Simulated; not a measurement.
# Ga2SnSe2: what a guessed cell relaxes into, part 2 of 4

The task: take a trial cell of Ga2SnSe2 to zero force and stress.

DFT PBE, scalar-relativistic, plane waves, PAW. Earlier steps stand in the parts before.

## 3. A loose first relaxation

Edit input.yaml of step 2 so:

```diff
@@ -24 +24,6 @@
   eigenvalues: true
+relax:
+  adjacent_minimum: "off"
+  f_tol: 0.04
+  max_steps: 70
+  cell: { stress_tol: 0.4 }
```

Launch:

```sh
dft run input.yaml --threads 1 --pin off --max-ram 2560MiB --backend cpu --events-out ev --progress --plain --runs-dir out
```

Log:

```text
Warning: RAYON_NUM_THREADS=1 ignored (pool sized by the plan → 1); use --threads N
Engine: dft, x86_64-unknown-linux-gnu
Pseudopotentials: kind: paw
Pseudopotential: Ga, paw, valence charge 13, recommended cutoff 420 eV (normal), Ga.paw
Pseudopotential: Sn, paw, valence charge 14, recommended cutoff 420 eV (normal), Sn.paw
Pseudopotential: Se, paw, valence charge 16, recommended cutoff 420 eV (normal), Se.paw
Functional definition: PBE
  parameter kappa = 0.804
  parameter beta = 0.06672455060314922
  exchange = pbe_x(kappa = kappa, mu = beta*pi^2/3)
  correlation = pbe_c(beta = beta)
Crystal: 5 atoms, lattice volume = 111.991 Å³
Basis set: ecut = 420 eV, 2143 PW (Γ), exchange–correlation on 60×60×100 points (8 copies of the dense FFT grid, shifted against one another)
Bands: 44, of which v1, the nominal top of the filled ones, is band 36 counted from 1 (35 counted from 0)
Symmetry: 12 space group operations
Space group: P-3m1 (ITA 164), of the structure as read, at distance tolerance 4.8e-5 Å
k-points: 24 of 144
Non-local potential: Ga, projectors of the file, l = 0: 2, l = 1: 2, l = 2: 3, l = 3: 1
Non-local potential: Sn, projectors of the file, l = 0: 2, l = 1: 2, l = 2: 2, l = 3: 2
Non-local potential: Se, projectors of the file, l = 0: 2, l = 1: 2, l = 2: 3, l = 3: 1
PAW form: soft (Blöchl's): semilocal exchange-correlation on the pseudo side does not see the compensation charge
PAW one-centre angular grid: Ga, 590 points (default); XC on 64 Gauss nodes
PAW one-centre angular grid: Sn, 590 points (default); XC on 64 Gauss nodes
PAW one-centre angular grid: Se, 590 points (default); XC on 64 Gauss nodes
Initial density: superposition of atomic densities (neutral atoms: chi_scale 0, normalization atom), corrected by the library's trained network
Initial wavefunctions: pseudopotential atomic-orbital guess
Functional: x = pbe(κ = 0.804, μ = 0.2195149727645171), c = pbe(β = 0.06672455060314922)
SCF iter   1: F=—  HF=-24527.423019 eV  |F-HF|=—  |Δ(HF+E_count)|=         —  Δρ=2.65e-3  dr2=2.70e-2  ethr=1.77e-3  ⟨swp⟩=7.5  Hψ=4386  notcnv=0  defer=1
preconditioner: auto → LDOS  [metal: Δε(μ)=0.030 eV  Ē_g=16.097 eV  σ=0.100 eV  W_gap=0.16  n_scr=34 (ndim 8)  ℏωp=25.3 eV  f_vac=0.018  D(μ)=1.96/eV (n_scr^D=10)  β→1.0]
SCF iter   2: F=—  HF=-24527.417792 eV  |F-HF|=—  |Δ(HF+E_count)|=   5.23e-3  Δρ=1.18e-3  dr2=1.66e-3  ethr=3.75e-5  ⟨swp⟩=2.3  Hψ=1814  notcnv=0  defer=7
SCF iter   3: F=—  HF=-24527.417712 eV  |F-HF|=—  |Δ(HF+E_count)|=   8.04e-5  Δρ=5.58e-4  dr2=2.92e-4  ethr=2.30e-6  ⟨swp⟩=2.0  Hψ=1633  notcnv=0  defer=7
SCF iter   4: F=—  HF=-24527.417532 eV  |F-HF|=—  |Δ(HF+E_count)|=   1.79e-4  Δρ=1.74e-4  dr2=4.26e-5  ethr=4.06e-7  ⟨swp⟩=2.0  Hψ=1633  notcnv=0  defer=7
SCF iter   5: F=—  HF=-24527.417526 eV  |F-HF|=—  |Δ(HF+E_count)|=   6.49e-6  Δρ=4.78e-5  dr2=3.89e-6  ethr=5.92e-8  ⟨swp⟩=2.0  Hψ=1627  notcnv=0  defer=7
SCF iter   6: F=—  HF=-24527.417526 eV  |F-HF|=—  |Δ(HF+E_count)|=   3.68e-7  Δρ=1.49e-5  dr2=2.96e-7  ethr=5.40e-9  ⟨swp⟩=2.0  Hψ=1633  notcnv=0  defer=7
SCF iter   7: F=-24527.417526 eV  HF=-24527.417526 eV  |F-HF|=7.72e-9  |Δ(HF+E_count)|=   7.93e-8  Δρ=4.09e-6  dr2=2.67e-8  ethr=1.39e-10  ⟨swp⟩=9.2  Hψ=4199  notcnv=0
SCF 1 converged in 7 iterations: F = -24527.417526 eV  dr2 = 2.67e-8
relax step   1: F+E_penalty+E_count = -24527.41752642 eV  Δ(F+E_penalty+E_count) = +0.000e0 eV  max|allowed force component| = 1.973e0 eV/Å  Δτ_max = 0.0000 Å  P = +10.626 GPa  Ω = 111.991 Å³  (7 SCF iters, dr2 threshold 1.00e-7 eV, accepted)
Crystal: 5 atoms, lattice volume = 123.670 Å³
Basis set: ecut = 420 eV, 2431 PW (Γ), exchange–correlation on 60×60×100 points (8 copies of the dense FFT grid, shifted against one another)
Initial density: handed on by an earlier stage of this run
Initial wavefunctions: those handed on with the density
iter 1 solved again at ethr=5.15e-4 eV; its pass at ethr=3.10e-3 eV (dr2=3.71e-1 eV) is discarded
SCF iter   1: F=—  HF=-24528.265361 eV  |F-HF|=—  |Δ(HF+E_count)|=         —  Δρ=1.31e-2  dr2=3.70e-1  ethr=5.15e-4  ⟨swp⟩=1.2  Hψ=5850  notcnv=0
preconditioner: auto → LDOS  [metal: Δε(μ)=0.036 eV  Ē_g=15.608 eV  σ=0.100 eV  W_gap=0.19  n_scr=34 (ndim 8)  ℏωp=24.1 eV  f_vac=0.038  D(μ)=2.52/eV (n_scr^D=22)  β→1.0]
SCF iter   2: F=—  HF=-24528.207501 eV  |F-HF|=—  |Δ(HF+E_count)|=   5.79e-2  Δρ=4.64e-3  dr2=2.99e-2  ethr=5.14e-4  ⟨swp⟩=4.0  Hψ=2282  notcnv=0
SCF iter   3: F=—  HF=-24528.199014 eV  |F-HF|=—  |Δ(HF+E_count)|=   8.49e-3  Δρ=1.31e-3  dr2=5.51e-3  ethr=4.15e-5  ⟨swp⟩=2.2  Hψ=2102  notcnv=0  defer=29
SCF iter   4: F=—  HF=-24528.198290 eV  |F-HF|=—  |Δ(HF+E_count)|=   7.24e-4  Δρ=4.39e-4  dr2=3.29e-4  ethr=7.65e-6  ⟨swp⟩=2.0  Hψ=1880  notcnv=0  defer=29
SCF iter   5: F=—  HF=-24528.198248 eV  |F-HF|=—  |Δ(HF+E_count)|=   4.26e-5  Δρ=1.45e-4  dr2=4.63e-5  ethr=4.56e-7  ⟨swp⟩=2.1  Hψ=1715  notcnv=0  defer=29
SCF iter   6: F=—  HF=-24528.198253 eV  |F-HF|=—  |Δ(HF+E_count)|=   5.45e-6  Δρ=7.08e-5  dr2=6.20e-6  ethr=6.42e-8  ⟨swp⟩=2.0  Hψ=1750  notcnv=0  defer=29
SCF iter   7: F=—  HF=-24528.198251 eV  |F-HF|=—  |Δ(HF+E_count)|=   1.97e-6  Δρ=2.10e-5  dr2=8.92e-7  ethr=8.61e-9  ⟨swp⟩=2.0  Hψ=1608  notcnv=0  defer=29
SCF iter   8: F=-24528.198251 eV  HF=-24528.198251 eV  |F-HF|=1.42e-8  |Δ(HF+E_count)|=   2.16e-7  Δρ=5.68e-6  dr2=4.62e-8  ethr=6.94e-10  ⟨swp⟩=8.8  Hψ=4777  notcnv=0
SCF 2 converged in 8 iterations: F = -24528.198251 eV  dr2 = 4.62e-8
relax step   2: F+E_penalty+E_count = -24528.19825123 eV  Δ(F+E_penalty+E_count) = -7.807e-1 eV  max|allowed force component| = 7.155e-1 eV/Å  Δτ_max = 0.1069 Å  P = +1.882 GPa  Ω = 123.670 Å³  energy of the carried Pulay correction = -2.348e-3 eV  (8 SCF iters, dr2 threshold 5.00e-7 eV, accepted)
Crystal: 5 atoms, lattice volume = 125.198 Å³
Basis set: ecut = 420 eV, 2467 PW (Γ), exchange–correlation on 60×60×100 points (8 copies of the dense FFT grid, shifted against one another)
iter 1 solved again at ethr=1.26e-4 eV; its pass at ethr=3.10e-3 eV (dr2=9.04e-2 eV) is discarded
SCF iter   1: F=—  HF=-24528.342813 eV  |F-HF|=—  |Δ(HF+E_count)|=         —  Δρ=9.49e-3  dr2=9.08e-2  ethr=1.26e-4  ⟨swp⟩=2.0  Hψ=5934  notcnv=0
preconditioner: auto → LDOS  [metal: Δε(μ)=0.059 eV  Ē_g=15.579 eV  σ=0.100 eV  W_gap=0.31  n_scr=34 (ndim 8)  ℏωp=23.9 eV  f_vac=0.038  D(μ)=2.97/eV (n_scr^D=22)  β→1.0]
SCF iter   2: F=—  HF=-24528.332386 eV  |F-HF|=—  |Δ(HF+E_count)|=   1.04e-2  Δρ=3.86e-3  dr2=3.08e-2  ethr=1.26e-4  ⟨swp⟩=3.0  Hψ=1875  notcnv=0
SCF iter   3: F=—  HF=-24528.323734 eV  |F-HF|=—  |Δ(HF+E_count)|=   8.65e-3  Δρ=5.28e-4  dr2=1.13e-3  ethr=4.27e-5  ⟨swp⟩=2.0  Hψ=1751  notcnv=0
SCF iter   4: F=—  HF=-24528.323643 eV  |F-HF|=—  |Δ(HF+E_count)|=   9.07e-5  Δρ=1.63e-4  dr2=5.69e-5  ethr=1.57e-6  ⟨swp⟩=2.3  Hψ=1828  notcnv=0
SCF iter   5: F=—  HF=-24528.323614 eV  |F-HF|=—  |Δ(HF+E_count)|=   2.90e-5  Δρ=8.11e-5  dr2=4.99e-6  ethr=7.90e-8  ⟨swp⟩=2.0  Hψ=1916  notcnv=0
SCF iter   6: F=—  HF=-24528.323613 eV  |F-HF|=—  |Δ(HF+E_count)|=   1.97e-6  Δρ=2.68e-5  dr2=1.26e-6  ethr=6.94e-10  ⟨swp⟩=8.4  Hψ=5861  notcnv=0
SCF iter   7: F=-24528.323612 eV  HF=-24528.323612 eV  |F-HF|=4.71e-8  |Δ(HF+E_count)|=   1.99e-7  Δρ=8.68e-6  dr2=1.72e-7  ethr=6.94e-10  ⟨swp⟩=6.0  Hψ=4815  notcnv=0
SCF 3 converged in 7 iterations: F = -24528.323612 eV  dr2 = 1.72e-7
relax step   3: F+E_penalty+E_count = -24528.32361225 eV  Δ(F+E_penalty+E_count) = -1.254e-1 eV  max|allowed force component| = 4.242e-1 eV/Å  Δτ_max = 0.1027 Å  P = +0.284 GPa  Ω = 125.198 Å³  energy of the carried Pulay correction = -2.638e-3 eV  (7 SCF iters, dr2 threshold 5.00e-7 eV, accepted)
[... from here on, the SCF cycles and remarks between the steps are left out ...]
relax step   4: F+E_penalty+E_count = -24528.42817409 eV  Δ(F+E_penalty+E_count) = -1.046e-1 eV  max|allowed force component| = 2.363e-1 eV/Å  Δτ_max = 0.1367 Å  P = -0.412 GPa  Ω = 124.338 Å³  energy of the carried Pulay correction = -2.475e-3 eV  (7 SCF iters, dr2 threshold 5.00e-7 eV, accepted)
relax step   5: F+E_penalty+E_count = -24528.67695469 eV  Δ(F+E_penalty+E_count) = -2.488e-1 eV  max|allowed force component| = 3.044e-1 eV/Å  Δτ_max = 0.1953 Å  P = -0.359 GPa  Ω = 121.348 Å³  energy of the carried Pulay correction = -1.900e-3 eV  (7 SCF iters, dr2 threshold 5.00e-7 eV, accepted)
relax step   6: F+E_penalty+E_count = -24528.92584771 eV  Δ(F+E_penalty+E_count) = -2.489e-1 eV  max|allowed force component| = 8.469e-1 eV/Å  Δτ_max = 0.1664 Å  P = +1.420 GPa  Ω = 116.724 Å³  energy of the carried Pulay correction = -9.803e-4 eV  (8 SCF iters, dr2 threshold 5.00e-7 eV, accepted)
relax step   7: F+E_penalty+E_count = -24529.23149962 eV  Δ(F+E_penalty+E_count) = -3.057e-1 eV  max|allowed force component| = 5.531e-1 eV/Å  Δτ_max = 0.1090 Å  P = +3.583 GPa  Ω = 114.964 Å³  energy of the carried Pulay correction = -6.206e-4 eV  (7 SCF iters, dr2 threshold 5.00e-7 eV, accepted)
relax step   8: F+E_penalty+E_count = -24529.42762588 eV  Δ(F+E_penalty+E_count) = -1.961e-1 eV  max|allowed force component| = 3.505e-1 eV/Å  Δτ_max = 0.0338 Å  P = +2.599 GPa  Ω = 115.446 Å³  energy of the carried Pulay correction = -7.197e-4 eV  (7 SCF iters, dr2 threshold 5.00e-7 eV, accepted)
relax step   9: F+E_penalty+E_count = -24529.57055914 eV  Δ(F+E_penalty+E_count) = -1.429e-1 eV  max|allowed force component| = 1.551e-1 eV/Å  Δτ_max = 0.0756 Å  P = +0.049 GPa  Ω = 117.337 Å³  energy of the carried Pulay correction = -1.104e-3 eV  (6 SCF iters, dr2 threshold 5.00e-7 eV, accepted)
relax step  10: F+E_penalty+E_count = -24529.58291607 eV  Δ(F+E_penalty+E_count) = -1.236e-2 eV  max|allowed force component| = 1.035e-1 eV/Å  Δτ_max = 0.0413 Å  P = +0.333 GPa  Ω = 116.096 Å³  energy of the carried Pulay correction = -8.527e-4 eV  (6 SCF iters, dr2 threshold 5.00e-7 eV, accepted)
relax step  11: F+E_penalty+E_count = -24529.58712103 eV  Δ(F+E_penalty+E_count) = -4.205e-3 eV  max|allowed force component| = 1.487e-1 eV/Å  Δτ_max = 0.0514 Å  P = -0.690 GPa  Ω = 119.623 Å³  energy of the carried Pulay correction = -1.561e-3 eV  (7 SCF iters, dr2 threshold 5.00e-7 eV, accepted)
relax step  12: F+E_penalty+E_count = -24529.59998336 eV  Δ(F+E_penalty+E_count) = -1.286e-2 eV  max|allowed force component| = 1.583e-2 eV/Å  Δτ_max = 0.0385 Å  P = -0.020 GPa  Ω = 117.297 Å³  energy of the carried Pulay correction = -1.096e-3 eV  (7 SCF iters, dr2 threshold 5.00e-7 eV, accepted)
relax step  13: F+E_penalty+E_count = -24529.69621665 eV  Δ(F+E_penalty+E_count) = -9.623e-2 eV  max|allowed force component| = 1.730e-2 eV/Å  Δτ_max = 0.0000 Å  P = +1.121 GPa  Ω = 117.297 Å³  stress off target by 3.16e0 GPa  SCF on the basis re-selected at this cell (its energy is not comparable with the rows above)  (7 SCF iters)
relax step  14: F+E_penalty+E_count = -24529.74695780 eV  Δ(F+E_penalty+E_count) = -5.074e-2 eV  max|allowed force component| = 3.100e-1 eV/Å  Δτ_max = 0.0362 Å  P = +0.060 GPa  Ω = 120.267 Å³  energy of the carried Pulay correction = -5.998e-4 eV  (7 SCF iters, dr2 threshold 5.00e-7 eV, accepted)
relax step  15: F+E_penalty+E_count = -24529.77577870 eV  Δ(F+E_penalty+E_count) = -2.882e-2 eV  max|allowed force component| = 7.734e-2 eV/Å  Δτ_max = 0.0381 Å  P = +0.373 GPa  Ω = 121.994 Å³  energy of the carried Pulay correction = -9.772e-4 eV  (8 SCF iters, dr2 threshold 5.00e-7 eV, accepted)
relax step  16: F+E_penalty+E_count = -24529.78251870 eV  Δ(F+E_penalty+E_count) = -6.740e-3 eV  max|allowed force component| = 1.011e-2 eV/Å  Δτ_max = 0.0299 Å  P = +0.095 GPa  Ω = 124.271 Å³  energy of the carried Pulay correction = -1.511e-3 eV  (7 SCF iters, dr2 threshold 5.00e-7 eV, accepted)
relax step  17: F+E_penalty+E_count = -24529.78468512 eV  Δ(F+E_penalty+E_count) = -2.166e-3 eV  max|allowed force component| = 2.139e-2 eV/Å  Δτ_max = 0.0258 Å  P = +0.100 GPa  Ω = 125.741 Å³  energy of the carried Pulay correction = -1.877e-3 eV  (9 SCF iters, accepted)
Basis set: ecut = 420 eV, 2447 PW (Γ), exchange–correlation on 54×54×144 points (8 copies of the dense FFT grid, shifted against one another)
iter 1 solved again at ethr=2.69e-7 eV; its pass at ethr=3.10e-3 eV (dr2=1.94e-4 eV) is discarded
SCF iter   1: F=—  HF=-24529.768728 eV  |F-HF|=—  |Δ(HF+E_count)|=         —  Δρ=1.09e-3  dr2=4.70e-5  ethr=2.69e-7  ⟨swp⟩=2.5  Hψ=6190  notcnv=0
preconditioner: auto → LDOS  [metal: Δε(μ)=0.064 eV  Ē_g=15.950 eV  σ=0.100 eV  W_gap=0.35  n_scr=38 (ndim 8)  ℏωp=23.9 eV  f_vac=0.072  D(μ)=2.19/eV (n_scr^D=4)  β→1.0]
SCF iter   2: F=—  HF=-24529.787167 eV  |F-HF|=—  |Δ(HF+E_count)|=   1.84e-2  Δρ=5.27e-5  dr2=1.81e-5  ethr=6.53e-8  ⟨swp⟩=2.6  Hψ=1338  notcnv=0
SCF iter   3: F=—  HF=-24529.787157 eV  |F-HF|=—  |Δ(HF+E_count)|=   1.02e-5  Δρ=3.46e-5  dr2=1.19e-6  ethr=2.52e-8  ⟨swp⟩=2.5  Hψ=1606  notcnv=0
SCF iter   4: F=—  HF=-24529.787166 eV  |F-HF|=—  |Δ(HF+E_count)|=   9.47e-6  Δρ=9.40e-6  dr2=2.56e-7  ethr=1.65e-9  ⟨swp⟩=2.0  Hψ=1919  notcnv=0
SCF iter   5: F=—  HF=-24529.787166 eV  |F-HF|=—  |Δ(HF+E_count)|=   2.55e-7  Δρ=5.23e-6  dr2=8.64e-8  ethr=3.55e-10  ⟨swp⟩=2.0  Hψ=1553  notcnv=0
SCF iter   6: F=—  HF=-24529.787166 eV  |F-HF|=—  |Δ(HF+E_count)|=   2.35e-8  Δρ=1.14e-6  dr2=7.58e-9  ethr=1.20e-10  ⟨swp⟩=2.0  Hψ=1559  notcnv=0
SCF iter   7: F=-24529.787166 eV  HF=-24529.787166 eV  |F-HF|=3.06e-10  |Δ(HF+E_count)|=  8.66e-10  Δρ=4.20e-7  dr2=6.14e-10  ethr=4.44e-12  ⟨swp⟩=4.5  Hψ=3241  notcnv=0
SCF 18 converged in 7 iterations: F = -24529.787166 eV  dr2 = 6.14e-10
relax step  18: F+E_penalty+E_count = -24529.78716640 eV  Δ(F+E_penalty+E_count) = -2.481e-3 eV  max|allowed force component| = 2.089e-2 eV/Å  Δτ_max = 0.0000 Å  P = +0.110 GPa  Ω = 125.741 Å³  stress off target by 1.60e-1 GPa  SCF on the basis re-selected at this cell (its energy is not comparable with the rows above)  (7 SCF iters)
basis re-selected at this cell: Δ(F+E_penalty+E_count) = -2.481e-3 eV, ΔP = +0.010 GPa vs the last step (what re-selecting the basis moved, of the pressure what is left beyond the Pulay correction that the steps carried, after the strain that the cell walked since its last selection, with what the two solves' SCF thresholds leave and, on support functions, any second-order correction that the steps lacked; it is no measure of the basis error at this ecutwfc). The dense FFT grid was sized anew with the basis: this SCF ran on 27×27×72 points, the steps before it on 27×27×64, so part of this shift can come from that change (see relax.cell in the input reference). This SCF's stress stands 1.60e-1 GPa from its target on what of the cell is left free (relax.cell.stress_tol is 4.00e-1 GPa) and its largest allowed force component is 2.09e-2 eV/Å (relax.f_tol is 4.00e-2 eV/Å): within both
SCF converged after 7 iterations
Free energy (F): -24529.787166 eV
Harris-Foulkes:  -24529.787166 eV  (|F-HF|=3.06e-10)
Internal energy: -24529.776210 eV  (E = F + TS)
E sigma→0 (E₀):  -24529.781688 eV
Entropy (-TS):   -0.010957 eV (-2.191 meV/atom)
Fermi energy:    7.926123 eV
--- Per-component energies (eV) ---
  E_band       = -1010.211820
  E_kinetic    = 651.719101
  E_local      = -10251.910867  (includes V_loc(G=0)·N_el)
  E_nonlocal   = -374.135428
  E_hartree    = 5054.505397
  E_xc         = -727.876787
  E_vxc        = -406.398375  (∫ρ·V_xc dr)
  E_paw        = -11935.576817  (= ΣΔE_a)
  E_vpaw       = -738.496327  (= ΣTr[D̂ρ^β])
  E_aug_tail   = -0.001391  (compensation charges beyond the density's cutoff)
  E_ewald      = -6946.499417
  E_smearing   = -0.010957  (= −TS)
  E_closure    = 0.000000  (closes the sum)
  Σ components = -24529.787166   (vs F -24529.787166, Δ=0.00e0)
--- Forces (eV/Å), atoms counted from 1 ---
  atom   1  Ga     0.00000000     0.00000000    -0.02089363
  atom   2  Ga    -0.00000000     0.00000000     0.02089363
  atom   3  Sn    -0.00000000    -0.00000000     0.00000000
  atom   4  Se     0.00000000     0.00000000    -0.01128660
  atom   5  Se     0.00000000     0.00000000     0.01128660
  max |Σ_I F_I| component: 2.31e-18 eV/Å
--- Stress (GPa, compression-positive) ---
        0.084495      -0.000000      -0.000000
       -0.000000       0.084495       0.000000
       -0.000000       0.000000       0.160051
  P = ⅓ Tr σ = 0.1097 GPa (1.097 kbar)
--- Band table (eV; the first three rows and the last of 24) ---
  k-point 0: bands = ["-39.6248", "-39.6248", "-39.6248", "-39.6248", "-39.5965", "-39.5965", "-39.5964", "-39.5964", "-39.5863", "-39.5862", "-13.5901", "-13.5901", "-13.5586", "-13.5405", "-13.5405", "-6.9816", "-6.9816", "-6.9786", "-6.9786", "-6.9512", "-6.9505", "-6.9149", "-6.9149", "-6.9145", "-6.9145", "-5.9710", "-5.7805", "-1.3733", "1.8370", "3.5713", "6.8745", "6.8745", "6.9757", "6.9757", "7.4360", "8.5976", "10.2352", "11.2894", "11.2894", "12.3020", "12.4964", "12.4964", "13.6034", "13.6034"]
  k-point 1: bands = ["-39.6248", "-39.6248", "-39.6248", "-39.6248", "-39.5965", "-39.5965", "-39.5964", "-39.5964", "-39.5863", "-39.5862", "-13.5901", "-13.5901", "-13.5586", "-13.5405", "-13.5405", "-6.9817", "-6.9817", "-6.9786", "-6.9786", "-6.9513", "-6.9504", "-6.9149", "-6.9149", "-6.9145", "-6.9145", "-5.9580", "-5.7957", "-1.3452", "1.6474", "3.9414", "6.7966", "6.8760", "6.8760", "6.9740", "6.9740", "9.1737", "10.1717", "11.2965", "11.2965", "12.2144", "12.4619", "12.4619", "13.6483", "13.6483"]
  k-point 2: bands = ["-39.6248", "-39.6248", "-39.6248", "-39.6248", "-39.5965", "-39.5965", "-39.5964", "-39.5964", "-39.5863", "-39.5862", "-13.5901", "-13.5901", "-13.5586", "-13.5405", "-13.5405", "-6.9817", "-6.9817", "-6.9786", "-6.9786", "-6.9514", "-6.9504", "-6.9149", "-6.9149", "-6.9145", "-6.9145", "-5.9420", "-5.8140", "-1.3161", "1.4919", "4.3591", "6.2481", "6.8776", "6.8776", "6.9723", "6.9723", "9.6966", "9.9949", "11.3038", "11.3038", "12.1224", "12.4292", "12.4292", "13.6918", "13.6918"]
  k-point 23: bands = ["-39.6244", "-39.6244", "-39.6243", "-39.6243", "-39.5967", "-39.5966", "-39.5966", "-39.5966", "-39.5858", "-39.5858", "-13.5659", "-13.5659", "-13.5576", "-13.5576", "-13.5282", "-7.1550", "-7.1550", "-6.9772", "-6.9718", "-6.9188", "-6.9187", "-6.9178", "-6.9178", "-6.8955", "-6.8955", "-4.3587", "-4.3587", "1.3299", "1.3299", "1.5920", "3.4269", "4.3760", "4.9318", "4.9318", "5.6452", "5.6452", "7.8343", "9.4589", "9.4589", "12.5375", "12.8140", "12.8140", "13.8850", "15.2866"]
--- Relaxed structure (16 steps of the walk, 16 accepted, 2 SCFs on fresh bases) ---
  F+E_penalty+E_count = -24529.78716640 eV   max|allowed force component| = 2.089e-2 eV/Å   (the final SCF, on the basis selected at the relaxed cell)
  cell:  # Å, volume = 125.7410 Å³
    - [3.759506638362066, 4.3387734151132054e-33, 1.5303720158546816e-16]
    - [-1.879753319181033, 3.255828254517786, -7.651860079273408e-17]
    - [2.7164828867908786e-16, 1.1688056910008972e-32, 10.272702515366374]
  atoms:
    - { symbol: Ga, position: [0.3333333333333333, 0.6666666666666666, 0.2145347449958573] }
    - { symbol: Ga, position: [0.6666666666666665, 0.3333333333333333, 0.7854652550041428] }
    - { symbol: Sn, position: [-1.208070335941156e-34, 1.076034899158361e-35, 3.6269202183204762e-19] }
    - { symbol: Se, position: [0.3333333333333333, 0.6666666666666666, 0.6629946793488672] }
    - { symbol: Se, position: [0.6666666666666666, 0.3333333333333333, 0.3370053206511329] }
```

Wall time 5.4 min (1 thread of AMD EPYC (Zen 3), shared host); peak memory 0.5 GiB.

Relaxation path:

| step | E - E(step 1) (eV/cell) | largest force component (eV/Å) | pressure (GPa) | volume (Å³) |
| --- | --- | --- | --- | --- |
| 1 | 0.0000 | 1.9731 | 10.63 | 111.99 |
| 2 | -0.7807 | 0.7155 | 1.88 | 123.67 |
| 3 | -0.9061 | 0.4242 | 0.28 | 125.20 |
| 4 | -1.0106 | 0.2363 | -0.41 | 124.34 |
| 5 | -1.2594 | 0.3044 | -0.36 | 121.35 |
| 6 | -1.5083 | 0.8469 | 1.42 | 116.72 |
| 7 | -1.8140 | 0.5531 | 3.58 | 114.96 |
| 8 | -2.0101 | 0.3505 | 2.60 | 115.45 |
| 9 | -2.1530 | 0.1551 | 0.05 | 117.34 |
| 10 | -2.1654 | 0.1035 | 0.33 | 116.10 |
| 11 | -2.1696 | 0.1487 | -0.69 | 119.62 |
| 12 | -2.1825 | 0.0158 | -0.02 | 117.30 |
| 13 | -2.2787 | 0.0173 | 1.12 | 117.30 |
| 14 | -2.3294 | 0.3100 | 0.06 | 120.27 |
| 15 | -2.3583 | 0.0773 | 0.37 | 121.99 |
| 16 | -2.3650 | 0.0101 | 0.10 | 124.27 |
| 17 | -2.3672 | 0.0214 | 0.10 | 125.74 |
| 18 | -2.3696 | 0.0209 | 0.11 | 125.74 |

Step 1 is the start. Steps 13, 18 each repeat the geometry before them on a plane-wave basis chosen anew, so the energy can jump there without any move.

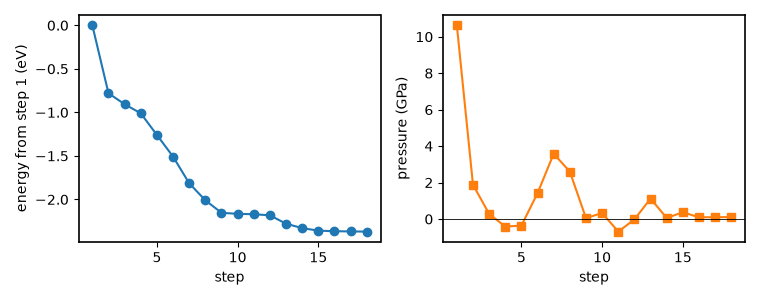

Energy and pressure along the relaxation.

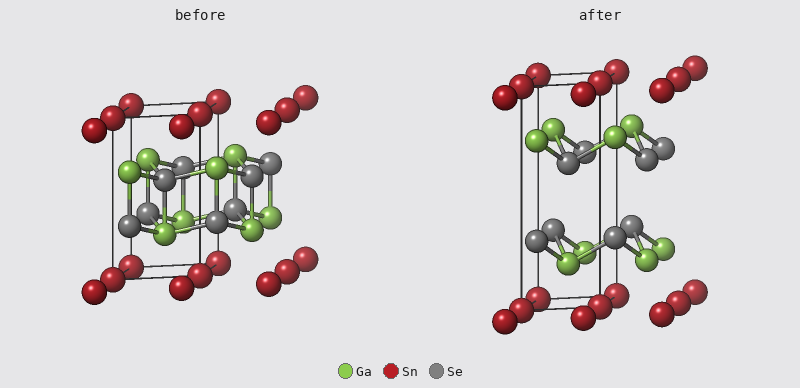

Before and after, at one scale.

|  | before | after | change |
| --- | --- | --- | --- |
| a (Å) | 4.177 | 3.760 | -10.0 % |
| b (Å) | 4.177 | 3.760 | -10.0 % |
| c (Å) | 7.414 | 10.273 | +38.6 % |
| volume (Å³/atom) | 22.40 | 25.15 | +12.3 % |
| shortest distance (Å) | 2.481 | 2.509 | +1.1 % |
| space group (0.01 Å) | P-3m1 | P-3m1 | same |

The end holds layers, chains or molecules that no bond joins, and this functional has no dispersion term, so the space between them comes out too large.

The run keeps the 12 symmetry operations of the start, so it could not have lowered the symmetry.

[end of part 2 of 4]
